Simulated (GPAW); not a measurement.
CuI (P6_3mc), treated twice.

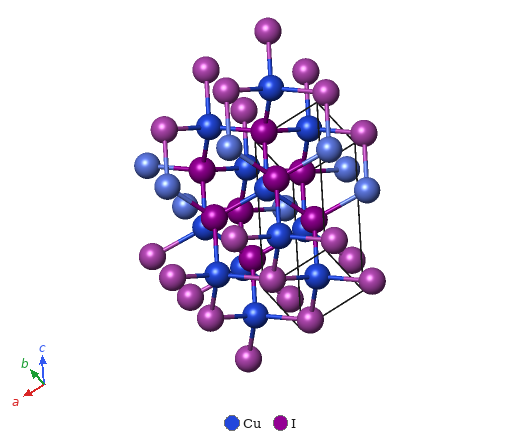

The structure (copper blue, iodine purple). 2×2×1 cells are drawn. Some periodic images of atoms are drawn too.

```xyz
4
Lattice="4.3100 0.0000 0.0000 -2.1550 3.7326 0.0000 0.0000 0.0000 7.0900" Properties=species:S:1:pos:R:3 pbc="T T T"
Cu    0.0000    2.4884    0.0000
Cu    2.1550    1.2442    3.5450
I     0.0000    2.4884    2.7297
I     2.1550    1.2442    6.2747
```

The cell and positions come from the Crystallography Open Database and are kept as given unless a step says otherwise. This is not the form that CuI usually takes at ambient conditions. Spin-orbit coupling is left out unless a run names it.

The first (GPAW, G0W0 on LDA, PAW, 3×3×2 mesh, 86 bands, screening to 48 eV, Godby-Needs plasmon pole) moved the gap on the mesh from 0.94 eV to 2.64 eV.

Question: What gap does the second give (GPAW, one-shot PBE0 on LDA, PAW, 3×3×2 mesh, static)?

3.83 eV, that is +1.19 eV from the first. A hybrid holds a fixed share of exchange, and no screening is computed.

The 3×3×2 mesh is coarse for this cell, which bears on the long-range parts of exchange and screening.

Wall times in the study that this comes from, which may hold more runs than are used here (GPAW, CuI, 4 atoms, cutoff 600 eV), all on 4 MPI ranks of Arm Neoverse V2, shared host:

| run | level | k-mesh | bands | screening cutoff | frequencies | wall time |
| --- | --- | --- | --- | --- | --- | --- |
| SCF | LDA | 6×6×4 | – | – | – | 10 s |
| states at fixed density | LDA | 3×3×2 | 195 | – | – | 48 s |
| G0W0 | LDA | 3×3×2 | 86 | 48 eV | plasmon pole | 12 s |
| hybrid levels | PBE0 on LDA | 3×3×2 | – | – | – | 2.6 s |

Each time is that of one step. Some steps read the files of earlier runs, which need not all be listed here.

[Paths, hosts, dates, memory and timing lines, banners, echoed tables and standing remarks are left out of the program output.]

[Logs are printed without paths, hosts, clocks, repeated set-up lines and the standing remarks that a program may print on its own settings, such as how far it seeks lower states.]

[Runs of the session that timed out or met a known fault of the program may be left out.]

[Hosts, paths, dates, database ids (printed as entryN), source tags and the programs' standing remarks are cut or masked in the printed files.]
